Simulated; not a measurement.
**SrAl2S4 (Cccm):V_Al, thermodynamic levels from a 56-atom cell**

Wanted: the transition levels of a vacancy in SrAl2S4 (Cccm), from a cell of 56 host atoms with 1 Al taken out.

Main program and level: unnamed code; place-levels on PBEsol runs: charge-transition levels and formation energies with image-charge correction and potential alignment at the atomic sites.

**1. Starting point**

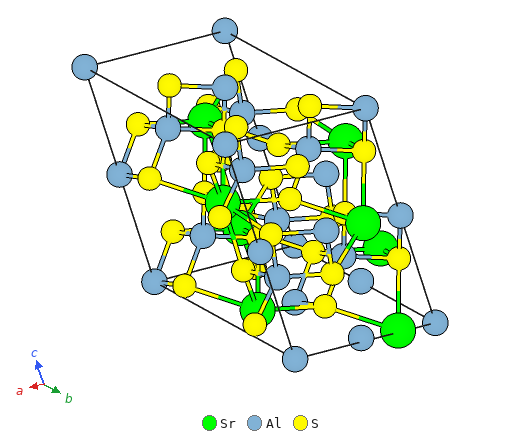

The cell as given, slightly off an axis (strontium green, aluminium light blue, sulfur yellow). Bonds to atoms that aren't drawn are left out. Some periodic images of atoms are drawn too.

The cell holds 55 atoms: 8 Sr, 15 Al and 32 S. Cell: a = 14.695 Å, b = 11.978 Å, c = 11.937 Å, α = 75.8°, β = 52.2°, γ = 52.0°. It derives from SrAl2S4 (space group Cccm). Nearest the centre at fractional (0.619, 0.381, 0.620): S30 at 2.25 Å, S47 at 2.27 Å, S53 at 2.27 Å, S27 at 2.29 Å, Al13 at 2.95 Å, Al14 at 2.98 Å, S25 at 3.71 Å, Sr4 at 3.76 Å.

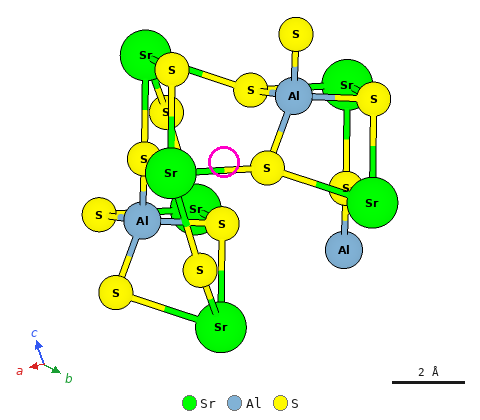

The atoms within 5 Å of the centre. A ring marks the centre wherever it is empty.

Screening for the image-charge correction: ε∞ = (5.15, 4.65, 4.64), ε0 = (9.32, 8.46, 7.92), computed on the host (DFPT, PBEsol).

The cell's shortest repeat is 11.8 Å.

**2. What was run first**

A transition level is the Fermi level at which two charge states cost the same, so each charge needs its own total energy, at its own relaxed structure.

Each atom starts 0.05 Å or so off its site in a random direction: a symmetric start keeps its symmetry, and would miss off-centre moves and Jahn–Teller distortions. Forces are taken at one point at (¼, ¼, ¼). The cell holds 3 electrons more than the neutral one, with a uniform background that keeps it neutral on the whole.

The sampling was tested on the host first: at the k-points planned (1x1x1 shifted 0.25 0.25 0.25) its energy lies 0.001 eV an atom from the dense-mesh value, under the bound of 0.02 eV set for this test; that bounds the host's error, not the defect's.

One state's input; the others differ in charge, spin, start and seed, and in occupations where the table says so.

Input file qm3.relax/input.yaml:

```yaml
crystal:
  lattice:
    - [0.0, 10.36681709, 10.41477452]
    - [5.91708563, 0.0, 10.41477452]
    - [5.91708563, 10.36681709, 0.0]
  atoms:
    - { symbol: Sr, position: [0.375, 0.875, 0.125] }
    - { symbol: Sr, position: [0.375, 0.875, 0.625] }
    - { symbol: Sr, position: [0.875, 0.375, 0.125] }
    - { symbol: Sr, position: [0.875, 0.375, 0.625] }
[... 1 atom line left out ...]
    - { symbol: Sr, position: [0.125, 0.625, 0.875] }
    - { symbol: Sr, position: [0.625, 0.125, 0.375] }
    - { symbol: Sr, position: [0.625, 0.125, 0.875] }
[... 4 atom lines left out ...]
    - { symbol: Al, position: [0.38139061, 0.61860939, 0.88018632] }
    - { symbol: Al, position: [0.88139061, 0.11860939, 0.38018632] }
[... 9 atom lines left out ...]
    - { symbol: S, position: [0.32363615, 0.67636385, 0.09106717] }
    - { symbol: S, position: [0.32363615, 0.67636385, 0.59106717] }
[... 1 atom line left out ...]
    - { symbol: S, position: [0.82363615, 0.17636385, 0.59106717] }
[... 1 atom line left out ...]
    - { symbol: S, position: [0.17636385, 0.82363615, 0.90893283] }
    - { symbol: S, position: [0.67636385, 0.32363615, 0.40893283] }
    - { symbol: S, position: [0.67636385, 0.32363615, 0.90893283] }
[... 10 atom lines left out ...]
    - { symbol: S, position: [0.91743096, 0.41743096, 0.33256904] }
[... 1 atom line left out ...]
    - { symbol: S, position: [0.08256904, 0.08256904, 0.16743096] }
[... 2 atom lines left out ...]
    - { symbol: S, position: [0.58256904, 0.58256904, 0.66743096] }
[... 3 atom lines left out ...]
    - { symbol: S, position: [0.58256904, 0.08256904, 0.66743096] }
[... 1 atom line left out ...]
    - { symbol: S, position: [0.41743096, 0.41743096, 0.83256904] }
    - { symbol: S, position: [0.91743096, 0.91743096, 0.33256904] }
    - { symbol: S, position: [0.91743096, 0.91743096, 0.83256904] }
  host:
    repeats: [1, 1, 1]
    atoms:
      - { symbol: Sr, position: [0.375, 0.875, 0.125] }
      - { symbol: Sr, position: [0.375, 0.875, 0.625] }
      # ... 54 more atoms of the perfect host
total_charge: -3
basis:
  ecutwfc: 420
  xc_grid: 2
hamiltonian:
  xc: pbesol
kpoints:
  mp_grid: { grid: [1, 1, 1], shift: [0.25, 0.25, 0.25] }
scf:
  occupations: { method: fixed }
  max_iter: 100
output:
  forces: true
  charged_corrections:
    epsilon: [5.15, 4.65, 4.64]
    static_epsilon: [9.32, 8.46, 7.92]
    defect_position: [0.619155, 0.380845, 0.62021]
relax:
  f_tol: 0.02
  max_steps: 80
  random_displacement: { amplitude: 0.05, seed: 4402 }
checkpoint:
  write: "../qm3.relax.run"
  compress: false
  write_wavefunctions: true
  write_every: 100000
```

Run with:

```sh
$ dft run input.yaml --threads 8 --pin off --max-ram 22609MiB --backend cpu --events-out ev --progress --plain --runs-dir out
```

The relaxed structure is kept and the sampling changed to a 2×2×2 shifted mesh.

The run of this state that the levels use, under PBEsol:

Input file qm3.point/input.yaml:

```yaml
crystal:
  checkpoint: "../qm3.relax.run"
  host: checkpoint
total_charge: -3
basis:
  ecutwfc: 420
  xc_grid: 2
hamiltonian:
  xc: pbesol
kpoints:
  mp_grid: { grid: [2, 2, 2], shift: [0.5, 0.5, 0.5] }
scf:
  occupations: { method: fermi_dirac, width: 0.01 }
  max_iter: 100
output:
  forces: true
  eigenvalues: true
  charged_corrections:
    epsilon: [5.15, 4.65, 4.64]
    static_epsilon: [9.32, 8.46, 7.92]
    defect_position: [0.619155, 0.380845, 0.62021]
  eigenstates: { localisation: true }
  populations: true
checkpoint:
  read: "../qm3.relax.run"
  write: "../qm3.point.run"
  compress: false
  write_wavefunctions: false
  write_every: 100000
```

Relaxations under PBEsol at one point at (¼, ¼, ¼); times on 8 threads of Arm Neoverse V2, shared host:

| charge | moment (μB) | occupations | outcome | steps | largest displacement against the far atoms (Å) | time |
| --- | --- | --- | --- | --- | --- | --- |
| −3 | 0 | fixed | converged | 10 | 0.61 | 60 s |
| −2 | 1 | fixed | converged | 14 | 0.61 | 3.5 min |
| −1 | 0 | fixed | converged | 16 | 0.39 | 2.2 min |
| −1 | 2 | fixed | converged | 6 | 0.15 | 88 s |
| 0 | 1 | fixed | converged | 11 | 0.73 | 3.7 min |
| 0 | 3 | fixed | converged | 7 | 0.17 | 2.1 min |
| +1 | 0 | fixed | converged | 9 | 0.77 | 96 s |
| +1 | 2 | fixed | converged | 15 | 1.69 | 5.1 min |

Single points under PBEsol at a 2×2×2 shifted mesh; times on 8 threads of Arm Neoverse V2, shared host:

| charge | moment (μB) | occupations | outcome | time |
| --- | --- | --- | --- | --- |
| −3 | 0 | fermi-dirac | converged | 59 s |
| −2 | 1 | fermi-dirac | converged | 2.8 min |
| −1 | 0 | fermi-dirac | converged | 61 s |
| −1 | 2 | fermi-dirac | converged | 2.1 min |
| 0 | 1 | fermi-dirac | converged | 1.9 min |
| 0 | 3 | fermi-dirac | converged | 1.9 min |
| +1 | 0 | fermi-dirac | converged | 44 s |
| +1 | 2 | fermi-dirac | converged | 1.9 min |

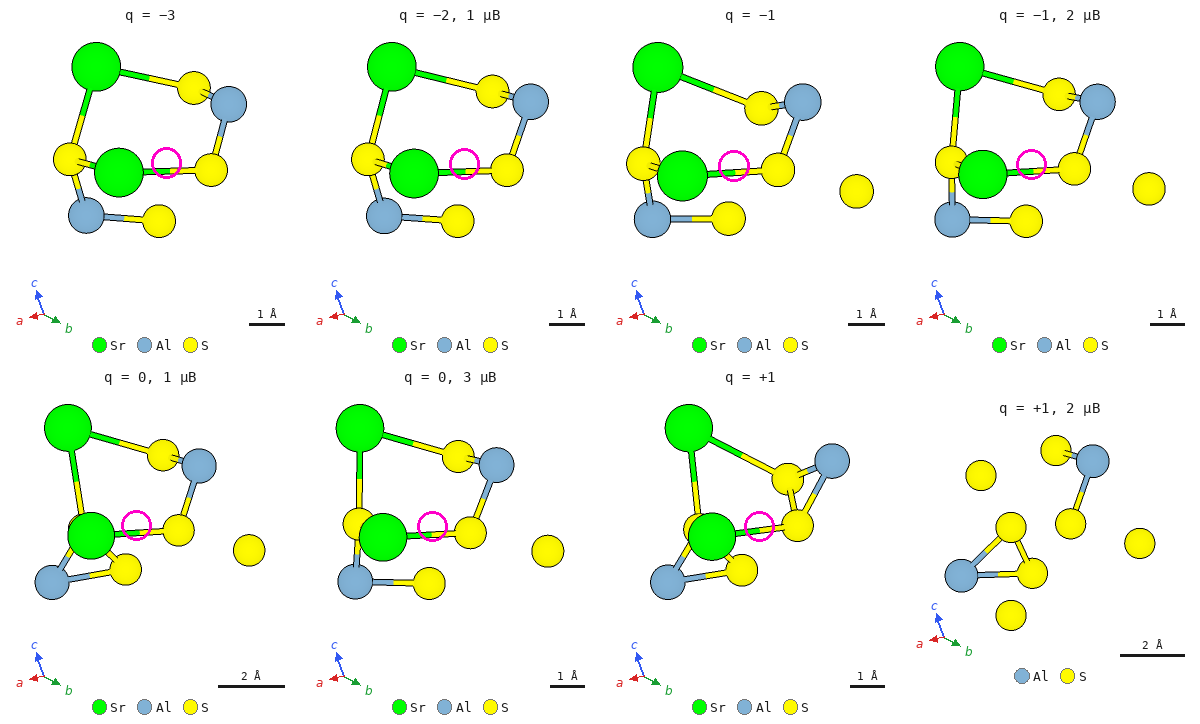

The structures near the centre after relaxation with PBEsol, by charge. A ring marks the centre wherever it is empty. Bonds to atoms that aren't drawn are left out.

Distances (Å) from the ideal centre to the nearest atoms after relaxation with PBEsol:

```
charge  moment (μB)      1.      2.      3.       4.       5.       6.
    −3            0  S 2.19  S 2.45  S 2.47  Al 2.75   S 2.89  Al 2.92
    −2            1  S 2.12  S 2.21  S 2.39   S 2.89  Al 2.90  Al 2.90
    −1            0  S 1.95  S 2.09  S 2.35   S 2.64  Al 2.92  Al 2.93
    −1            2  S 2.18  S 2.28  S 2.32   S 2.41  Al 2.93  Al 3.00
     0            1  S 1.62  S 1.72  S 2.37   S 2.40  Al 2.90  Al 3.24
     0            3  S 2.10  S 2.17  S 2.25   S 2.36  Al 2.91  Al 2.97
    +1            0  S 1.70  S 1.70  S 1.75   S 1.84  Al 3.20  Al 3.36
    +1            2  S 0.74  S 2.19  S 2.35   S 2.41  Al 2.91  Al 3.05
```

[end of part 1 of 3]

[Logs are printed without paths, hosts, clocks, repeated set-up lines and the standing remarks that a program may print on its own settings, such as how far it seeks lower states.]

[Hosts, paths, dates, database ids (printed as entryN), source tags and the programs' standing remarks are cut or masked in the printed files.]

[Where a table of states has a column of steps, it counts the stored structures, which are thinned; the runs took as many ionic steps or more.]

[A defect's name tells the site on which it was built; relaxed atoms can leave that site.]

[For some hosts the program warned that the k-mesh of the response run may be too coarse for force constants and the static dielectric constant; such warnings are not shown here.]
